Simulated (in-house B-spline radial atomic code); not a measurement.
# Te⁹⁺: binding energies from hole states

How much more does a second hole in Te⁹⁺ cost because of the first?

Program: in-house B-spline radial atomic code version 1. Level of theory: Dirac-Hartree-Fock, average of configuration, Fermi nucleus, basis-set limit. These are calculated values, not measurements, unless marked.

## (1) The atom as given

* element: tellurium (Z = 52)
* charge: +9
* electrons: 43
* configuration: [Kr] 4d7
* Hamiltonian: Dirac-Coulomb
* nucleus: Fermi, rms radius 4.742 fm

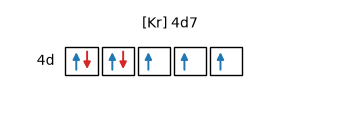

Occupation of the outer shells (arrows by Hund's rule).

The boxes draw the filling by Hund's rule, which heavy ions in jj coupling don't follow; these runs average over all states of the configuration.

Settings, as recorded:

```ini
Z = 52
electrons = 43.0
configuration = [Kr] 4d7
hamiltonian = dirac
method = hf
spin_polarised = False
nucleus = fermi
rms_radius = 4.7423
mass_number = 130
atomic_mass = 129.906222745
speed_of_light = 137.035999084
```

From the earlier run of the reference: total energy -6769.748469 hartree. Levels, eight at most:

```
orbital  occupation  energy (eV)  <r> (bohr)
  3p3/2           4     -1002.26      0.3217
  3d3/2           4      -764.63      0.2934
  3d5/2           6      -753.71      0.2969
  4s1/2           2      -337.37      0.7498
  4p1/2           2      -286.56      0.7786
  4p3/2           4      -275.75      0.8013
  4d3/2         2.8      -195.47      0.8777
  4d5/2         4.2      -193.68      0.8860
```

Single holes known from earlier runs (ΔSCF): 1s 32095.8 eV, 2p1/2 4798.11 eV, 2p3/2 4523.74 eV, 3s 1181.37 eV, 3d3/2 752.63 eV, 3d5/2 742.12 eV, 4s 335.51 eV, 4p3/2 274.13 eV, 4d 193.08 eV.

## (2) The 3d5/2 and 4p3/2 holes

In configurations, a minus sign after the shell means j = l − 1/2 and a plus sign j = l + 1/2; the count of electrons follows.

Changes to the settings of step 1:

```diff
@@ -1,4 +1,4 @@
 Z = 52
-electrons = 43.0
-configuration = [Kr] 4d7
+electrons = 41.0
+configuration = 1s2 2s2 2p6 3s2 3p6 3d-4 3d+5 4s2 4p-2 4p+3 4d7
 hamiltonian = dirac
```

Results of the run (chosen fields of its result record, rounded):

```text
{
  "status": "converged",
  "iterations": 9,
  "energy [hartree]": {"total": -6731.23542747, "kinetic": 7123.2398175, "nuclear": -16004.9175092, "coulomb": 2311.02121608, "exact_exchange": -160.57895186},
  "breit [hartree]": {"gaunt": 5.620462, "retardation": -0.5761014, "frequency_dependence": -0.05269796},
  "qed [hartree]": {"self_energy": 3.839376, "uehling": -0.5161711, "wichmann_kroll": 0.01143167},
  "recoil [hartree]": 0.01934395,
  "total_with_corrections [hartree]": -6722.88978448,
  "orbitals [hartree, bohr; first row names the columns]": [
    ["name", "occ", "eps", "<r>"],
    ["1s1/2", 2.0, -1185.618, 0.027806],
    ["2s1/2", 2.0, -193.48805, 0.11918],
    ["2p1/2", 2.0, -181.46215, 0.10086],
    ["2p3/2", 4.0, -171.24092, 0.10635],
    ["3s1/2", 2.0, -46.970368, 0.31769],
    ["3p1/2", 2.0, -42.05229, 0.30804],
    ["3p3/2", 4.0, -39.932873, 0.31948],
    ["3d3/2", 4.0, -31.480355, 0.28942],
    ["3d5/2", 5.0, -31.040504, 0.29075],
    ["4s1/2", 2.0, -14.553376, 0.72862],
    ["4p1/2", 2.0, -12.722549, 0.75111],
    ["4p3/2", 3.0, -12.302559, 0.77172],
    ["4d3/2", 2.8, -9.2722968, 0.82523],
    ["4d5/2", 4.2, -9.1357985, 0.83738]
  ],
  "sum_r [bohr^k]": {"-1": 307.7906, "1": 17.16416, "2": 11.9685},
  "energy_minus_base [hartree]": 38.5130417,
  "energy_minus_base_with_corrections [hartree]": 38.4978786
}
```

Run time: 0.89 s. Hardware: 1 thread, shared host.

energy_minus_base is the energy less that of the reference run.

## (3) The 3d3/2 and 4s holes

Changes to the settings of step 2:

```diff
@@ -2,3 +2,3 @@
 electrons = 41.0
-configuration = 1s2 2s2 2p6 3s2 3p6 3d-4 3d+5 4s2 4p-2 4p+3 4d7
+configuration = 1s2 2s2 2p6 3s2 3p6 3d-3 3d+6 4s1 4p6 4d7
 hamiltonian = dirac
```

Results of the run:

```text
{
  "status": "converged",
  "iterations": 9,
  "energy [hartree]": {"total": -6728.53551985, "kinetic": 7118.59843391, "nuclear": -15995.6164312, "coulomb": 2308.66284537, "exact_exchange": -160.180367892},
  "breit [hartree]": {"gaunt": 5.610541, "retardation": -0.5772939, "frequency_dependence": -0.05338712},
  "qed [hartree]": {"self_energy": 3.831768, "uehling": -0.5149825, "wichmann_kroll": 0.01140575},
  "recoil [hartree]": 0.0193065,
  "total_with_corrections [hartree]": -6720.20816245,
  "orbitals [hartree, bohr; first row names the columns]": [
    ["name", "occ", "eps", "<r>"],
    ["1s1/2", 2.0, -1185.7029, 0.027806],
    ["2s1/2", 2.0, -193.55164, 0.11919],
    ["2p1/2", 2.0, -181.42284, 0.10079],
    ["2p3/2", 4.0, -171.39246, 0.10637],
    ["3s1/2", 2.0, -47.00018, 0.31809],
    ["3p1/2", 2.0, -41.904275, 0.30828],
    ["3p3/2", 4.0, -40.10105, 0.31873],
    ["3d3/2", 3.0, -31.475275, 0.2827],
    ["3d5/2", 6.0, -31.129418, 0.2927],
    ["4s1/2", 1.0, -14.721072, 0.72711],
    ["4p1/2", 2.0, -12.661927, 0.75181],
    ["4p3/2", 4.0, -12.240964, 0.77247],
    ["4d3/2", 2.8, -9.3006015, 0.8332],
    ["4d5/2", 4.2, -9.2053788, 0.83167]
  ],
  "sum_r [bohr^k]": {"-1": 307.6118, "1": 17.19955, "2": 12.0276},
  "energy_minus_base [hartree]": 41.2129493,
  "energy_minus_base_with_corrections [hartree]": 41.1795006
}
```

Run time: 0.9 s. Hardware: 1 thread, shared host.

## (4) The 2p1/2 and 4s holes

Changes to the settings of step 3:

```diff
@@ -2,3 +2,3 @@
 electrons = 41.0
-configuration = 1s2 2s2 2p6 3s2 3p6 3d-3 3d+6 4s1 4p6 4d7
+configuration = 1s2 2s2 2p-1 2p+4 3s2 3p6 3d10 4s1 4p6 4d7
 hamiltonian = dirac
```

Results of the run:

```text
{
  "status": "converged",
  "iterations": 9,
  "energy [hartree]": {"total": -6579.8096234, "kinetic": 6947.97050185, "nuclear": -15631.9604698, "coulomb": 2256.89980686, "exact_exchange": -152.719462308},
  "breit [hartree]": {"gaunt": 5.156522, "retardation": -0.5255217, "frequency_dependence": -0.05316284},
  "qed [hartree]": {"self_energy": 3.840989, "uehling": -0.5152437, "wichmann_kroll": 0.01140803},
  "recoil [hartree]": 0.01958902,
  "total_with_corrections [hartree]": -6571.87504321,
  "orbitals [hartree, bohr; first row names the columns]": [
    ["name", "occ", "eps", "<r>"],
    ["1s1/2", 2.0, -1192.0696, 0.027783],
    ["2s1/2", 2.0, -196.05308, 0.11858],
    ["2p1/2", 1.0, -185.48786, 0.10072],
    ["2p3/2", 4.0, -174.76327, 0.10551],
    ["3s1/2", 2.0, -47.491517, 0.31572],
    ["3p1/2", 2.0, -42.518175, 0.30505],
    ["3p3/2", 4.0, -40.635591, 0.31555],
    ["3d3/2", 4.0, -31.969095, 0.28586],
    ["3d5/2", 6.0, -31.658012, 0.28842],
    ["4s1/2", 1.0, -14.783973, 0.72378],
    ["4p1/2", 2.0, -12.722311, 0.74789],
    ["4p3/2", 4.0, -12.312122, 0.7678],
    ["4d3/2", 2.8, -9.3176339, 0.82011],
    ["4d5/2", 4.2, -9.259608, 0.82573]
  ],
  "sum_r [bohr^k]": {"-1": 300.6184, "1": 17.24831, "2": 11.93887},
  "energy_minus_base [hartree]": 189.938846,
  "energy_minus_base_with_corrections [hartree]": 189.51262
}
```

Wall time 0.93 s (1 thread, shared host).

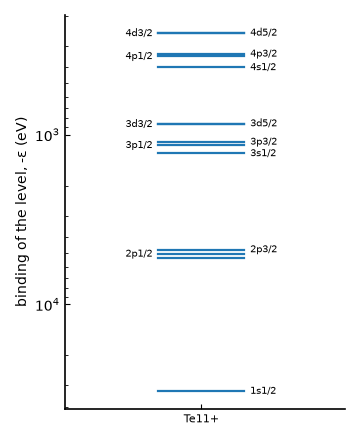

Orbital energies of this run on a logarithmic scale.

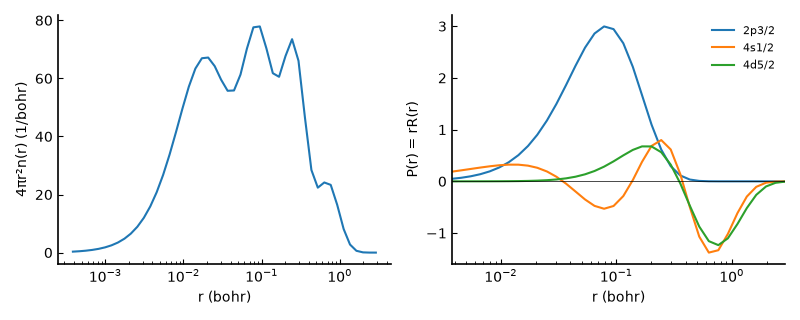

Radial density (left) and the radial functions of 2p3/2, 4s1/2, 4d5/2 (right).

On the record's full grid the radial density has clear maxima near r = 0.021, 0.095, 0.24, 0.63 bohr.

## (5) The 2p3/2 and 3s holes

Changes to the settings of step 4:

```diff
@@ -2,3 +2,3 @@
 electrons = 41.0
-configuration = 1s2 2s2 2p-1 2p+4 3s2 3p6 3d10 4s1 4p6 4d7
+configuration = 1s2 2s2 2p-2 2p+3 3s1 3p6 3d10 4s2 4p6 4d7
 hamiltonian = dirac
```

Results of the run:

```text
{
  "status": "converged",
  "iterations": 9,
  "energy [hartree]": {"total": -6557.59486621, "kinetic": 6943.66396731, "nuclear": -15581.2679979, "coulomb": 2229.92382375, "exact_exchange": -149.914659337},
  "breit [hartree]": {"gaunt": 5.259356, "retardation": -0.523778, "frequency_dependence": -0.04337065},
  "qed [hartree]": {"self_energy": 3.790896, "uehling": -0.5120105, "wichmann_kroll": 0.01133931},
  "recoil [hartree]": 0.01933998,
  "total_with_corrections [hartree]": -6549.59309462,
  "orbitals [hartree, bohr; first row names the columns]": [
    ["name", "occ", "eps", "<r>"],
    ["1s1/2", 2.0, -1192.8539, 0.027787],
    ["2s1/2", 2.0, -197.0307, 0.11868],
    ["2p1/2", 2.0, -186.13279, 0.10006],
    ["2p3/2", 3.0, -175.92162, 0.10623],
    ["3s1/2", 1.0, -48.40104, 0.31545],
    ["3p1/2", 2.0, -43.257628, 0.30338],
    ["3p3/2", 4.0, -41.135533, 0.31376],
    ["3d3/2", 4.0, -32.911902, 0.28273],
    ["3d5/2", 6.0, -32.398634, 0.2866],
    ["4s1/2", 2.0, -14.89659, 0.71721],
    ["4p1/2", 2.0, -13.024717, 0.73746],
    ["4p3/2", 4.0, -12.559522, 0.75864],
    ["4d3/2", 2.8, -9.5145272, 0.8049],
    ["4d5/2", 4.2, -9.4206625, 0.8131]
  ],
  "sum_r [bohr^k]": {"-1": 299.6435, "1": 17.45218, "2": 12.09679},
  "energy_minus_base [hartree]": 212.153603,
  "energy_minus_base_with_corrections [hartree]": 211.794568
}
```

It took 0.9 s on 1 thread, shared host.

## (6) The 3d5/2 and 4d holes

Changes to the settings of step 5:

```diff
@@ -2,3 +2,3 @@
 electrons = 41.0
-configuration = 1s2 2s2 2p-2 2p+3 3s1 3p6 3d10 4s2 4p6 4d7
+configuration = 1s2 2s2 2p6 3s2 3p6 3d-4 3d+5 4s2 4p6 4d6
 hamiltonian = dirac
```

Results of the run:

```text
{
  "status": "converged",
  "iterations": 9,
  "energy [hartree]": {"total": -6734.2767119, "kinetic": 7126.44501404, "nuclear": -16013.0922402, "coulomb": 2313.76161428, "exact_exchange": -161.391100007},
  "breit [hartree]": {"gaunt": 5.628188, "retardation": -0.5775839, "frequency_dependence": -0.05311367},
  "qed [hartree]": {"self_energy": 3.840077, "uehling": -0.5161559, "wichmann_kroll": 0.01143142},
  "recoil [hartree]": 0.01935379,
  "total_with_corrections [hartree]": -6725.92451547,
  "orbitals [hartree, bohr; first row names the columns]": [
    ["name", "occ", "eps", "<r>"],
    ["1s1/2", 2.0, -1185.4834, 0.027806],
    ["2s1/2", 2.0, -193.42247, 0.11918],
    ["2p1/2", 2.0, -181.38191, 0.10086],
    ["2p3/2", 4.0, -171.17651, 0.10634],
    ["3s1/2", 2.0, -46.918866, 0.31767],
    ["3p1/2", 2.0, -41.99202, 0.30805],
    ["3p3/2", 4.0, -39.893557, 0.31898],
    ["3d3/2", 4.0, -31.414394, 0.28948],
    ["3d5/2", 5.0, -30.981913, 0.29186],
    ["4s1/2", 2.0, -14.59161, 0.72899],
    ["4p1/2", 2.0, -12.675884, 0.75187],
    ["4p3/2", 4.0, -12.237288, 0.77311],
    ["4d3/2", 2.4, -9.2519367, 0.82648],
    ["4d5/2", 3.6, -9.1590889, 0.83639]
  ],
  "sum_r [bohr^k]": {"-1": 307.9478, "1": 17.11442, "2": 11.8664},
  "energy_minus_base [hartree]": 35.4717573,
  "energy_minus_base_with_corrections [hartree]": 35.4631476
}
```

It took 0.87 s on 1 thread, shared host.

## (7) The 1s and 1s holes

Changes to the settings of step 6:

```diff
@@ -2,3 +2,3 @@
 electrons = 41.0
-configuration = 1s2 2s2 2p6 3s2 3p6 3d-4 3d+5 4s2 4p6 4d6
+configuration = 2s2 2p6 3s2 3p6 3d10 4s2 4p6 4d7
 hamiltonian = dirac
```

Results of the run:

```text
{
  "status": "converged",
  "iterations": 9,
  "energy [hartree]": {"total": -4381.03125729, "kinetic": 4574.91159167, "nuclear": -10931.3074464, "coulomb": 2107.19133589, "exact_exchange": -131.826738497},
  "breit [hartree]": {"gaunt": 1.633877, "retardation": -0.1360333, "frequency_dependence": -0.002397033},
  "qed [hartree]": {"self_energy": 0.6631568, "uehling": -0.07351173, "wichmann_kroll": 0.00163124},
  "recoil [hartree]": 0.01439255,
  "total_with_corrections [hartree]": -4378.93014142,
  "orbitals [hartree, bohr; first row names the columns]": [
    ["name", "occ", "eps", "<r>"],
    ["2s1/2", 2.0, -204.64741, 0.11617],
    ["2p1/2", 2.0, -195.98487, 0.097007],
    ["2p3/2", 4.0, -184.46435, 0.10258],
    ["3s1/2", 2.0, -49.405746, 0.30844],
    ["3p1/2", 2.0, -44.879904, 0.29591],
    ["3p3/2", 4.0, -42.624182, 0.3068],
    ["3d3/2", 4.0, -33.602108, 0.27693],
    ["3d5/2", 6.0, -33.111362, 0.28051],
    ["4s1/2", 2.0, -15.116247, 0.70888],
    ["4p1/2", 2.0, -13.256202, 0.72532],
    ["4p3/2", 4.0, -12.770606, 0.7468],
    ["4d3/2", 2.8, -9.5633686, 0.79809],
    ["4d5/2", 4.2, -9.4750722, 0.80582]
  ],
  "sum_r [bohr^k]": {"-1": 210.218, "1": 17.53804, "2": 11.89525},
  "energy_minus_base [hartree]": 2388.71721,
  "energy_minus_base_with_corrections [hartree]": 2382.45752
}
```

Wall time 0.84 s (1 thread, shared host).

## (8) Binding energies

| two holes | ΔSCF (eV) | less the two single holes (eV) |
| --- | --- | --- |
| 3d5/2 and 4p3/2 | 1047.99 | 31.74 |
| 3d3/2 and 4s | 1121.46 | 33.32 |
| 2p1/2 and 4s | 5168.50 | 34.89 |
| 2p3/2 and 3s | 5772.99 | 67.88 |
| 3d5/2 and 4d | 965.24 | 30.04 |
| 1s and 1s | 65000.3 | 808.68 |

What this shows: Two holes cost more than the sum of each, because the second electron leaves a more charged ion. The excess runs from 30.0 eV (3d5/2 and 4d) to 808.7 eV (1s and 1s); it tends to be largest where both holes are compact. Two partly filled shells share a symmetry and can mix in the average, which may lower the energy, in these hole states: 3d5/2 and 4p3/2; 3d3/2 and 4s; 3d5/2 and 4d; 3d3/2; 3d5/2. Values are for the free ion, measured from the vacuum level.
